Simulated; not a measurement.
# Tc of YbAs (Fm-3m) from its phonons, part 2 of 2

Each step names its level of theory.

So far, coupling constant λ: step 2 (electron–phonon run: PBEsol at its own relaxed cell) 0.161; step 3 (PBE) 0.156. Also log mean phonon energy ħω_log (meV): step 2 13.1; step 3 13.0.

### Step 4. Resistivity: finite displacements

Level of this step: DFT PBE, scalar-relativistic, plane waves, PAW; PAW set soft_1.

Finite displacements in a supercell are the other road to force constants and couplings; here with the base functional.

File input.yaml:

```yaml
crystal:
  lattice:
    - [0.0, 2.9027592354, 2.9027592354]
    - [2.9027592354, 0.0, 2.9027592354]
    - [2.9027592354, 2.9027592354, 0.0]
  atoms:
    - { symbol: Yb, position: [0.0, 0.0, 0.0] }
    - { symbol: As, position: [0.5, 0.5, 0.5] }
kpoints:
  mp_grid: { grid: [12, 12, 12] }
hamiltonian:
  xc: pbe
  pseudopotentials: { kind: paw, paw: { folder: soft_1 } }
scf:
  occupations: { method: methfessel_paxton, width: 0.2 }
output:
  eigenvalues: true
phonons:
  method: fd
  supercell: [4, 4, 4]
  temperatures: { t_max: 1000, t_step: 50 }
  qpath:
    path:
      - [[0.0, 0.0, 0.0], [0.5, 0.0, 0.5], [0.625, 0.25, 0.625]]
      - [[0.375, 0.375, 0.75], [0.0, 0.0, 0.0], [0.5, 0.5, 0.5], [0.5, 0.25, 0.75], [0.5, 0.0, 0.5]]
    npoints: 6
  electrical_resistivity:
    mesh: [16, 16, 16]
    temperatures: [20.0, 50.0, 80.0, 100.0, 150.0, 200.0, 273.0, 300.0, 400.0, 500.0, 600.0, 800.0]
  superconductivity: { mesh: [16, 16, 16], eliashberg_equations: false }
```

Launch:

```
$ dft run input.yaml --threads 16 --pin off --max-ram 92160MiB --backend cuda --events-out ev --progress --plain --runs-dir out --max-vram 78GiB
```

Numbers of over 12 decimals in the logs are rounded to 6 here.

Log:

```text
[...]
Crystal: 128 atoms, lattice volume = 3130.711 Å³
Basis set: ecut = 420 eV, 61239 PW (Γ), exchange–correlation on 240×240×240 points (8 copies of the dense FFT grid, shifted against one another)
Bands: 1536, of which v1, the nominal top of the filled ones, is band 1248 counted from 1 (1247 counted from 0)
Symmetry: 3072 space group operations
k-points: 4 of 27
[...]
SCF iter   1: F=—  HF=-1193838.461117 eV  |F-HF|=—  |Δ(HF+E_count)|=         —  Δρ=9.82e-9  dr2=2.39e-12  ethr=1.00e-12  ⟨swp⟩=3.0  Hψ=15123  notcnv=0
[...]
SCF iter   2: F=-1193838.461117 eV  HF=-1193838.461117 eV  |F-HF|=4.66e-10  |Δ(HF+E_count)|=    0.00e0  S|Δr|=    0.00e0  Δρ=4.41e-9  dr2=5.41e-13  ethr=1.00e-12  ⟨swp⟩=3.2  Hψ=14741  notcnv=0
SCF 1 converged in 2 iterations: F = -1193838.461117 eV  dr2 = 5.41e-13
[...]
Symmetry: 8 space group operations
k-points: 6 of 27 (time reversal used)
[...]
iter 1 solved again at ethr=2.71e-9 eV; its pass at ethr=3.10e-3 eV (dr2=6.76e-5 eV) is discarded
[...]
SCF iter  19: F=-1193838.461098 eV  HF=-1193838.461098 eV  |F-HF|=2.33e-10  |Δ(HF+E_count)|=  4.66e-10  S|Δr|=    0.00e0  Δρ=9.14e-9  dr2=1.40e-12  ethr=1.00e-12  ⟨swp⟩=7.3  Hψ=52295  notcnv=0
SCF 2 converged in 19 iterations: F = -1193838.461098 eV  dr2 = 1.40e-12
[...]
SCF iter  19: F=-1193838.461101 eV  HF=-1193838.461101 eV  |F-HF|=2.33e-10  |Δ(HF+E_count)|=    0.00e0  S|Δr|=    0.00e0  Δρ=6.85e-9  dr2=1.32e-12  ethr=1.00e-12  ⟨swp⟩=7.7  Hψ=54658  notcnv=0
SCF 3 converged in 19 iterations: F = -1193838.461101 eV  dr2 = 1.32e-12
[...]
Crystal: 2 atoms, lattice volume = 48.917 Å³
Basis set: ecut = 420 eV, 941 PW (Γ), exchange–correlation on 60×60×60 points (8 copies of the dense FFT grid, shifted against one another)
Bands: 24, of which v1, the nominal top of the filled ones, is band 20 counted from 1 (19 counted from 0)
[...]
SCF iter   1: F=—  HF=-18654.223163 eV  |F-HF|=—  |Δ(HF+E_count)|=         —  Δρ=1.02e-1  dr2=5.03e0  ethr=3.10e-3  ⟨swp⟩=5.4  Hψ=8117  notcnv=0
[...]
SCF iter   2: F=—  HF=-18653.814990 eV  |F-HF|=—  |Δ(HF+E_count)|=   4.08e-1  S|Δr|=    0.00e0  Δρ=3.52e-2  dr2=7.82e-1  ethr=3.10e-3  ⟨swp⟩=2.9  Hψ=3295  notcnv=0
[...]
SCF 4 converged in 14 iterations: F = -18653.725955 eV  dr2 = 1.42e-11
[...]
SCF converged after 2 iterations
[...]
vibrations of 64 cells: unjudged by the run; compare a larger repeat
[...]
--- Superconductivity: potentials and phonons of a 4×4×4 supercell ---
[...]
mesh         λ    ħω_log (meV)  μ* declared at (meV)
       16×16×16    0.1642          12.365               14.703
          8×8×8    0.1315          12.209               14.491
          4×4×4    0.0961          12.729               14.421
  λ by the species' shares of the modes' patterns: Yb 0.0748, As 0.0893
[...]
0.08      0.000         0.000             -             -             -             -              -
      0.10      0.000         0.000             -             -             -             -              -
      0.12      0.000         0.000             -             -             -             -              -
      0.13      0.000         0.000             -             -             -             -              -
      0.14      0.000         0.000             -             -             -             -              -
      0.16          -             -             -             -             -             -              -
      0.20          -             -             -             -             -             -              -
[...]
vibrations of 64 cells: unjudged by the run; compare a larger repeat
[...]
```

Wall time 2.7 min (1 × NVIDIA GB200 with 16 threads of Arm Neoverse V2, shared host); peak memory 9.7 GiB; 15 min of CPU time.

Numbers from this step:

```
volume per atom                                   : 24.46 Å³/atom
zero point energy                                 : 0.04186 eV/cell
highest frequency, solved or plainly interpolated : 165.1 cm⁻¹
Debye temperature (second moment)                 : 222 K
resistivity at 300 K                              : 12.49 μΩ cm
coupling constant λ                               : 0.1642
density of states at the Fermi level              : 1.703 states/eV a spin and cell
log mean phonon energy ħω_log                     : 12.36 meV
transport coupling constant λ_tr                  : 0.1858, 0.1858, 0.1858 (xx, yy, zz)
Drude plasma energy                               : 3.992, 3.992, 3.992 eV (xx, yy, zz)
resistivity times mean free path                  : 9.459, 9.459, 9.459 × 10⁻¹⁶ Ω m² (xx, yy, zz)
second-moment phonon energy ħω₂                   : 14.70 meV
coupling λ by branch                              : 0.0308, 0.0248, 0.0204, 0.0402, 0.0278, 0.0203 (branches by rank of frequency)
```

An empty cell: under 1 mK by a formula, or no transition down to the floor of the Eliashberg search. Transition temperatures:

```csv
μ*,McMillan Tc (K),Allen–Dynes Tc (K)
0.08,-,-
0.1,-,-
0.12,-,-
0.13,-,-
0.14,-,-
0.16,-,-
0.2,-,-
```

The Eliashberg function α²F has structure finer than the step of the table below, so its rows give means over 2 meV, whole bins alone (the curve runs from 0.08 to 20.4 meV). Peaks (meV: height): α²F 12.2: 0.0658, 16.6: 0.223, 19.8: 0.533; α²F tr 12.2: 0.09, 16.6: 0.317, 19.8: 0.485.

The Eliashberg function α²F by phonon energy; means over each step:

```csv
phonon energy (meV),α²F,α²F tr
2,0.00194,9.0e-4
4,0.00570,0.00482
6,0.0117,0.0105
8,0.0449,0.0440
10,0.0535,0.0641
12,0.0433,0.0574
14,0.00269,0.00459
16,0.0780,0.108
18,0.183,0.228
```

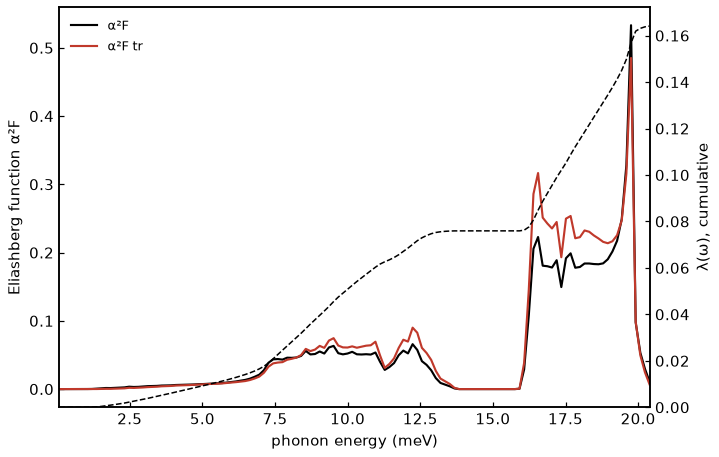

Eliashberg function α²F against phonon energy. The dashed line is the running λ.

The Eliashberg function α²F has structure finer than the step of the table below, so its rows give means over 1 meV, whole bins alone (the curve runs from 0.08 to 20.4 meV). Peaks (meV: height): α²F 12.2: 0.0658, 16.6: 0.223, 19.8: 0.533; Yb 9.5: 0.0498, 12.2: 0.0607, 19.8: 0.149; As 16.6: 0.210, 19.8: 0.384.

Table of Eliashberg function α²F by phonon energy; means over each step:

```csv
phonon energy (meV),α²F,Yb,As
1,2.3e-4,1.6e-4,6.7e-5
2,0.00197,0.00136,6.0e-4
3,0.00393,0.00273,0.00118
4,0.00574,0.00401,0.00174
5,0.00738,0.00520,0.00219
6,0.0106,0.00755,0.00304
7,0.0263,0.0191,0.00719
8,0.0460,0.0341,0.0119
9,0.0547,0.0420,0.0127
10,0.0531,0.0436,0.00958
11,0.0434,0.0379,0.00548
12,0.0520,0.0471,0.00486
13,0.0214,0.0198,0.00158
14,5.7e-4,5.5e-4,2.1e-5
15,0,0,0
16,0.0608,0.00241,0.0584
17,0.183,0.0170,0.166
18,0.185,0.0274,0.157
19,0.205,0.0476,0.157
```

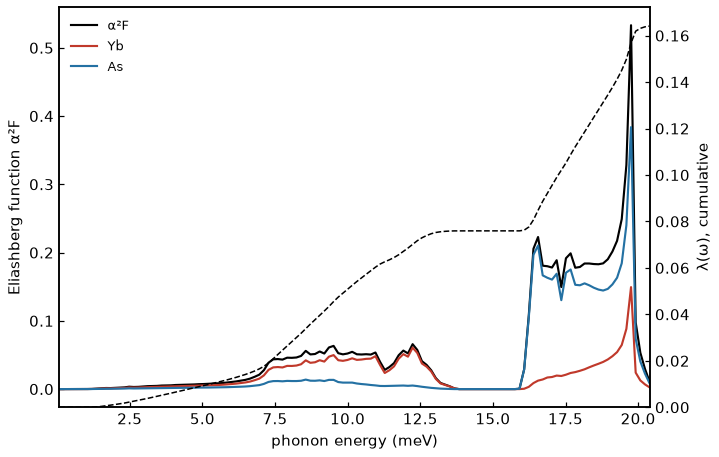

Eliashberg function α²F against phonon energy. The dashed line is the running λ.

### Step 5. Results

```json
{"meshes": "supercell 4×4×4, k 12×12×12, scattering 16×16×16", "coupling constant λ": "0.164", "log mean phonon energy ħω_log": "12.4 meV"}
```

In words: In the last run (PBE, finite displacements, supercell 4×4×4, k 12×12×12, scattering 16×16×16), with λ = 0.16 and ħω_log = 12.4 meV, Tc at μ* = 0.13 is under 1 mK by the formulas. In that run Allen and Dynes's formula gives no transition above 0.05 K at μ* = 0.10 or more. By the run's own test λ is not converged in the fine mesh: it moves by 20 % between the two finest. The run's transport test calls it not converged in the mesh; ρ(300 K) moves by 9 % in the component that moves most. Over the runs, λ takes the values 0.161, 0.156 and 0.164, in the order shown. In this family the pairing and the mass enhancement may come from spin or valence fluctuations and not from phonons. μ* is a typed number, phonons are harmonic, and spin fluctuations are left out; with λ this near or under μ*(1 + 0.62 λ), the formulas give Tc only to its order of magnitude, or none.

[Logs are printed without paths, hosts, clocks, repeated set-up lines and the standing remarks that a program may print on its own settings, such as how far it seeks lower states.]

[Hosts, paths, dates, database ids (printed as entryN), source tags and the programs' standing remarks are cut or masked in the printed files.]
